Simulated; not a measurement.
# How the magnetic order of GdCoC₂ melts

GdCoC₂ (space group Amm2, No. 38), a = 3.643 Å, b = 4.484 Å and c = 6.004 Å. Classical Heisenberg spins (512 of them), simulated by Monte Carlo with exchange couplings computed with PBEsol with a Hubbard term (U − J = 6.0 eV on Gd, a chosen value on which the result depends).

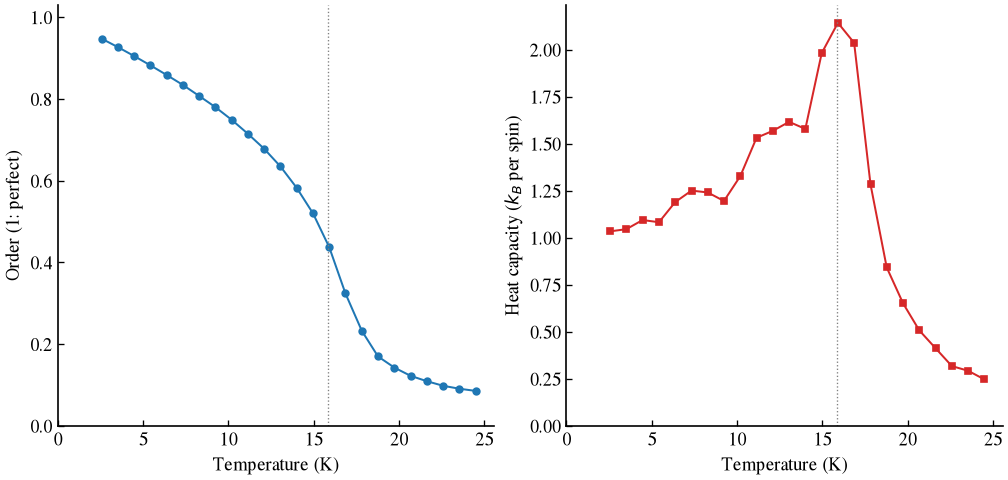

The heat capacity peaks near 15.8 K, where the ferromagnetic order breaks down; the grid of temperatures makes this uncertain by some 1.0 K. Mean-field theory with the same couplings puts the transition at 21.4 K, about 40 % higher, because it leaves out the fluctuations of neighbouring spins. Couplings and temperature belong to the order that was computed; the real material may order differently. Above the peak a little order remains because the simulated piece of crystal is finite, and the scatter of the points is statistical. Towards low temperature the heat capacity tends to one k_B per spin, not to zero: the spins are classical vectors.

The structure is taken as given: this run doesn't tell whether it is the form that the compound takes at room conditions.

Cost of the run (SCF, exchange couplings and bands, from a saved state, PBEsol+U, spin-polarised, GdCoC2, 4 atoms, k-mesh 12×12×12, cutoff 420 eV): 7.8 min of wall time on 4 threads of AMD EPYC 9R45 (Zen 5), shared host. The earlier runs whose files it reads are not counted.
